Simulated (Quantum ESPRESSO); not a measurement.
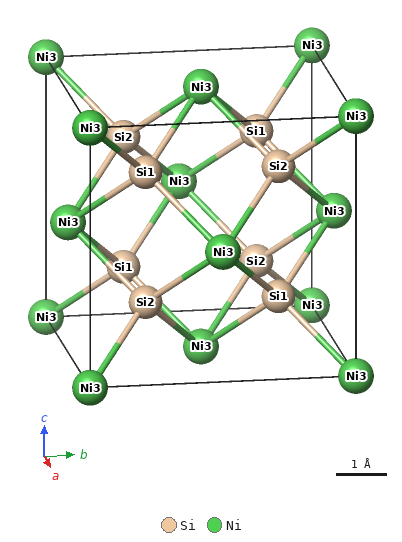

*The input geometry (ball-and-stick view of the cell 4 times as large as that of the calculation, set on its symmetry axes, seen at an oblique angle; atoms are numbered from 1 in the order of the input).*

Near neighbours in the crystal (not all of them lie inside the picture): Si has 4 Ni at 2.34 Å; Ni has 8 Si at 2.34 Å.

**Relaxation of cell and atoms of NiSi2**

NiSi2 (Fm-3m, 3 atoms in the cell), computed with Kohn-Sham DFT of a periodic cell, PBEsol, GBRV 1.5 PBEsol, no spin polarisation (Quantum ESPRESSO 7.5).

The structure derives from an entry of the Crystallography Open Database.

The input
```
&CONTROL
  calculation = 'vc-relax'
  prefix = 'pwscf'
  outdir = './tmp'
  pseudo_dir = './pseudo'
  tprnfor = .true.
  tstress = .true.
  disk_io = 'low'
  nstep = 40
  forc_conv_thr = 0.0004
  etot_conv_thr = 1d-05
/
&SYSTEM
  ibrav = 0
  nat = 3
  ntyp = 2
  ecutwfc = 45
  ecutrho = 360
  nbnd = 20
  occupations = 'smearing'
  smearing = 'mp'
  degauss = 0.00367493
/
&ELECTRONS
  conv_thr = 6d-10
  electron_maxstep = 120
  mixing_beta = 0.5
/
&IONS
  ion_dynamics = 'bfgs'
/
&CELL
  cell_dynamics = 'bfgs'
  press = 0
  press_conv_thr = 0.3
/
ATOMIC_SPECIES
Si    28.0850 si_pbesol_v1.uspp.F.UPF
Ni    58.6934 ni_pbesol_v1.4.uspp.F.UPF
CELL_PARAMETERS angstrom
   0.0000000000    2.7030000000    2.7030000000
   2.7030000000    0.0000000000    2.7030000000
   2.7030000000    2.7030000000    0.0000000000
ATOMIC_POSITIONS crystal
Si     0.2500000000    0.2500000000    0.2500000000
Si     0.7500000000    0.7500000000    0.7500000000
Ni     0.0000000000    0.0000000000    0.0000000000
K_POINTS automatic
14 14 14 0 0 0
```

Run on 4 threads of Intel Xeon @ 2.50GHz (Skylake/Cascade Lake), 96 GiB of memory available, shared host.

Launched with:
```bash
OMP_NUM_THREADS=1 mpirun -n 4 pw.x -nk 4 -in pw.in > pw.out
```

The program's output
```
This program is part of the open-source Quantum ESPRESSO suite
     for quantum simulation of materials; please cite
         "P. Giannozzi et al., J. Phys.:Condens. Matter 21 395502 (2009);
         "P. Giannozzi et al., J. Phys.:Condens. Matter 29 465901 (2017);
         "P. Giannozzi et al., J. Chem. Phys. 152 154105 (2020);
          URL
     in publications or presentations arising from this work. More details at

     Message from routine setup:
     using ibrav=0 with symmetry is DISCOURAGED, use correct ibrav instead

     K-points division:     npool     =       4
     Subspace diagonalization in iterative solution of the eigenvalue problem:
     a serial algorithm will be used

     G-vector sticks info
     --------------------
     sticks:   dense  smooth     PW     G-vecs:    dense   smooth      PW
     Sum        1285     649    199                30731    10969    1917

     Using Slab Decomposition

     bravais-lattice index     =            0
     lattice parameter (alat)  =       7.2237  a.u.
     unit-cell volume          =     266.5414 (a.u.)^3
     number of atoms/cell      =            3
     number of atomic types    =            2
     number of electrons       =        26.00
     number of Kohn-Sham states=           20
     kinetic-energy cutoff     =      45.0000  Ry
     charge density cutoff     =     360.0000  Ry
     scf convergence threshold =      6.0E-10
     mixing beta               =       0.5000
     number of iterations used =            8  plain     mixing
     energy convergence thresh.=      1.0E-05
     force convergence thresh. =      4.0E-04
     press convergence thresh. =      3.0E-01
     Exchange-correlation= SLA  PW   PSX  PSC
                           (   1   4  10   8   0   0   0)
     nstep                     =           40

     celldm(1)=   7.223703  celldm(2)=   0.000000  celldm(3)=   0.000000
     celldm(4)=   0.000000  celldm(5)=   0.000000  celldm(6)=   0.000000

     crystal axes: (cart. coord. in units of alat)
               a(1) = (   0.000000   0.707107   0.707107 )
               a(2) = (   0.707107   0.000000   0.707107 )
               a(3) = (   0.707107   0.707107   0.000000 )

     reciprocal axes: (cart. coord. in units 2 pi/alat)
               b(1) = ( -0.707107  0.707107  0.707107 )
               b(2) = (  0.707107 -0.707107  0.707107 )
               b(3) = (  0.707107  0.707107 -0.707107 )

     PseudoPot. # 1 for Si read from file:
     si_pbesol_v1.uspp.F.UPF
     Pseudo is Ultrasoft + core correction, Zval =  4.0
     Generated by new atomic code, or converted to UPF format
     Using radial grid of  899 points,  6 beta functions with:
                l(1) =   0
                l(2) =   0
                l(3) =   1
                l(4) =   1
                l(5) =   2
                l(6) =   2
     Q(r) pseudized with  8 coefficients,  rinner =    0.900   0.900   0.900
                                                       0.900   0.900

     PseudoPot. # 2 for Ni read from file:
     ni_pbesol_v1.4.uspp.F.UPF
     Pseudo is Ultrasoft + core correction, Zval = 18.0
     Generated by new atomic code, or converted to UPF format
     Using radial grid of  865 points,  6 beta functions with:
                l(1) =   0
                l(2) =   0
                l(3) =   1
                l(4) =   1
                l(5) =   2
                l(6) =   2
     Q(r) pseudized with 10 coefficients,  rinner =    0.980   0.980   0.980
                                                       0.980   0.980

     atomic species   valence    mass     pseudopotential
     Si                4.00    28.08500     Si( 1.00)
     Ni               18.00    58.69340     Ni( 1.00)

     48 Sym. Ops., with inversion, found

   Cartesian axes

     site n.     atom                  positions (alat units)
         1        Si     tau(   1) = (   0.3535534   0.3535534   0.3535534  )
         2        Si     tau(   2) = (   1.0606602   1.0606602   1.0606602  )
         3        Ni     tau(   3) = (   0.0000000   0.0000000   0.0000000  )

     number of k points=   104  Methfessel-Paxton smearing, width (Ry)=  0.0037

     Number of k-points >= 100: set verbosity='high' to print them.

     Dense  grid:    30731 G-vectors     FFT dimensions: (  45,  45,  45)

     Smooth grid:    10969 G-vectors     FFT dimensions: (  32,  32,  32)

     Check: negative core charge=   -0.000002

     Initial potential from superposition of free atoms

     starting charge      23.9987, renormalised to      26.0000
     Starting wfcs are   21 randomized atomic wfcs

     Self-consistent Calculation

     iteration #  1     ecut=    45.00 Ry     beta= 0.50
     Davidson diagonalization with overlap
     ethr =  1.00E-02,  avg # of iterations =  6.6

     total energy              =    -333.92968342 Ry
     estimated scf accuracy    <      51.44461031 Ry

     iteration #  2     ecut=    45.00 Ry     beta= 0.50
     Davidson diagonalization with overlap
     ethr =  1.00E-02,  avg # of iterations =  3.0

     total energy              =    -361.53347892 Ry
     estimated scf accuracy    <      55.07862801 Ry

     iteration #  3     ecut=    45.00 Ry     beta= 0.50
     Davidson diagonalization with overlap
     ethr =  1.00E-02,  avg # of iterations =  2.2

     total energy              =    -361.76671390 Ry
     estimated scf accuracy    <      10.58976631 Ry

     iteration #  4     ecut=    45.00 Ry     beta= 0.50
     Davidson diagonalization with overlap
     ethr =  1.00E-02,  avg # of iterations =  2.3

     total energy              =    -362.61445310 Ry
     estimated scf accuracy    <       1.20610503 Ry

     iteration #  5     ecut=    45.00 Ry     beta= 0.50
     Davidson diagonalization with overlap
     ethr =  4.64E-03,  avg # of iterations =  1.4

     total energy              =    -361.90406880 Ry
     estimated scf accuracy    <       1.24733606 Ry

     iteration #  6     ecut=    45.00 Ry     beta= 0.50
     Davidson diagonalization with overlap
     ethr =  4.64E-03,  avg # of iterations =  2.2

     total energy              =    -362.59255470 Ry
     estimated scf accuracy    <       3.18710202 Ry

     iteration #  7     ecut=    45.00 Ry     beta= 0.50
     Davidson diagonalization with overlap
     ethr =  4.64E-03,  avg # of iterations =  1.0

     total energy              =    -362.56117714 Ry
     estimated scf accuracy    <       3.22446548 Ry

     iteration #  8     ecut=    45.00 Ry     beta= 0.50
     Davidson diagonalization with overlap
     ethr =  4.64E-03,  avg # of iterations =  1.0

     total energy              =    -361.83124213 Ry
     estimated scf accuracy    <       2.84484972 Ry

     iteration #  9     ecut=    45.00 Ry     beta= 0.50
     Davidson diagonalization with overlap
     ethr =  4.64E-03,  avg # of iterations =  2.0

     total energy              =    -362.29376055 Ry
     estimated scf accuracy    <       0.35292668 Ry

     iteration # 10     ecut=    45.00 Ry     beta= 0.50
     Davidson diagonalization with overlap
     ethr =  1.36E-03,  avg # of iterations =  1.1

     total energy              =    -362.31770417 Ry
     estimated scf accuracy    <       0.04389532 Ry

[... 57 further cycles ...]
     iteration # 20     ecut=    45.00 Ry     beta= 0.50
     Davidson diagonalization with overlap
     ethr =  2.66E-06,  avg # of iterations =  2.2

     total energy              =    -362.30418630 Ry
     estimated scf accuracy    <       0.00046783 Ry

     iteration # 21     ecut=    45.00 Ry     beta= 0.50
     Davidson diagonalization with overlap
     ethr =  1.80E-06,  avg # of iterations =  1.0

     total energy              =    -362.30412395 Ry
     estimated scf accuracy    <       0.00029512 Ry

     iteration # 22     ecut=    45.00 Ry     beta= 0.50
     Davidson diagonalization with overlap
     ethr =  1.14E-06,  avg # of iterations =  1.1

     total energy              =    -362.30410342 Ry
     estimated scf accuracy    <       0.00007818 Ry

     iteration # 23     ecut=    45.00 Ry     beta= 0.50
     Davidson diagonalization with overlap
     ethr =  3.01E-07,  avg # of iterations =  1.0

     total energy              =    -362.30410551 Ry
     estimated scf accuracy    <       0.00003705 Ry

     iteration # 24     ecut=    45.00 Ry     beta= 0.50
     Davidson diagonalization with overlap
     ethr =  1.42E-07,  avg # of iterations =  1.0

     total energy              =    -362.30410849 Ry
     estimated scf accuracy    <       0.00000044 Ry

     iteration # 25     ecut=    45.00 Ry     beta= 0.50
     Davidson diagonalization with overlap
     ethr =  1.68E-09,  avg # of iterations =  2.1

     total energy              =    -362.30410862 Ry
     estimated scf accuracy    <       0.00000012 Ry

     iteration # 26     ecut=    45.00 Ry     beta= 0.50
     Davidson diagonalization with overlap
     ethr =  4.47E-10,  avg # of iterations =  1.6

     total energy              =    -362.30410864 Ry
     estimated scf accuracy    <       0.00000002 Ry

     iteration # 27     ecut=    45.00 Ry     beta= 0.50
     Davidson diagonalization with overlap
     ethr =  9.29E-11,  avg # of iterations =  1.6

     total energy              =    -362.30410864 Ry
     estimated scf accuracy    <          1.9E-10 Ry

     iteration # 28     ecut=    45.00 Ry     beta= 0.50
     Davidson diagonalization with overlap
     ethr =  7.15E-13,  avg # of iterations =  5.3

     total energy              =    -362.30410864 Ry
     estimated scf accuracy    <          8.4E-11 Ry

     iteration # 29     ecut=    45.00 Ry     beta= 0.50
     Davidson diagonalization with overlap
     ethr =  3.24E-13,  avg # of iterations =  1.0

     End of self-consistent calculation

     Number of k-points >= 100: set verbosity='high' to print the bands.

     the Fermi energy is    13.2913 ev

!    total energy              =    -362.30410864 Ry
     estimated scf accuracy    <          2.0E-12 Ry
     smearing contrib. (-TS)   =       0.00000722 Ry
     internal energy E=F+TS    =    -362.30411586 Ry

     The total energy is F=E-TS. E is the sum of the following terms:
     one-electron contribution =    -290.01536099 Ry
     hartree contribution      =     157.95381005 Ry
     xc contribution           =     -43.97899307 Ry
     ewald contribution        =    -186.26357185 Ry

     convergence has been achieved in  29 iterations

     Forces acting on atoms (cartesian axes, Ry/au):

     atom    1 type  1   force =     0.00000000    0.00000000    0.00000000
     atom    2 type  1   force =     0.00000000   -0.00000000    0.00000000
     atom    3 type  2   force =     0.00000000   -0.00000000   -0.00000000

     Total force =     0.000000     Total SCF correction =     0.000000

     Computing stress (Cartesian axis) and pressure

          total   stress  (Ry/bohr**3)                   (kbar)     P=       -0.15
  -0.00000102  -0.00000000  -0.00000000           -0.15       -0.00       -0.00
  -0.00000000  -0.00000102  -0.00000000           -0.00       -0.15       -0.00
  -0.00000000  -0.00000000  -0.00000102           -0.00       -0.00       -0.15

=------------------------------------------------------------------------------=
   JOB DONE.
=------------------------------------------------------------------------------=
```

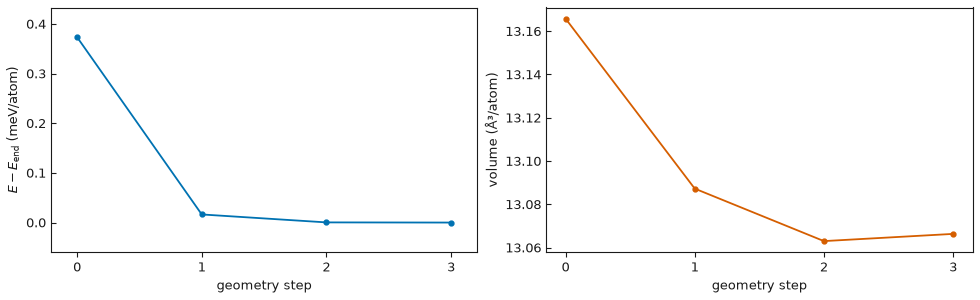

*Progress of the relaxation, step by step (steps are counted from 0).*

The energy falls by 0.4 meV per atom in 3 geometry steps. All forces vanish by symmetry, so only the cell relaxes. The atoms keep their places relative to the cell (all moves are under 0.005 Å). Cell: a = b = c 5.406 → 5.392 Å (−0.3 %). Volume −0.8 %. Among the contacts that change: Si1–Ni3 2.341 → 2.335 Å. The space group stays Fm-3m (No. 225). (Atoms are counted from 1 in the order of the input.)

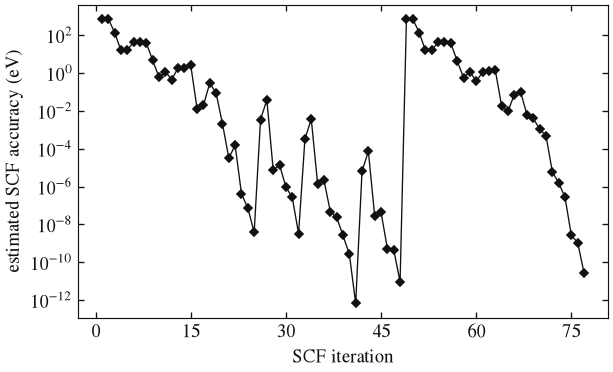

*Convergence of the self-consistent field: estimated SCF accuracy against the iteration.*

The field takes 77 iterations in all.

Results in brief

```csv
quantity,value
outcome,converged
space group (tolerance 0.01 Å),Fm-3m (225)
electrons treated,26
free energy,−4929.3985 eV
Fermi energy,13.291 eV
gap on the k-point mesh,none (metallic)
pressure,−0.02 GPa
final volume,39.20 Å³
largest force (length of the vector) at the end,under 0.001 eV/Å
final cell,"a = 3.813 Å, b = 3.813 Å, c = 3.813 Å, α = 60.00°, β = 60.00°, γ = 60.00°"
wall time,98 s (CPU time 6.5 min)
peak memory,0.4 GiB
```

Remarks

The run has no spin polarisation, so a magnetic state may lie lower.
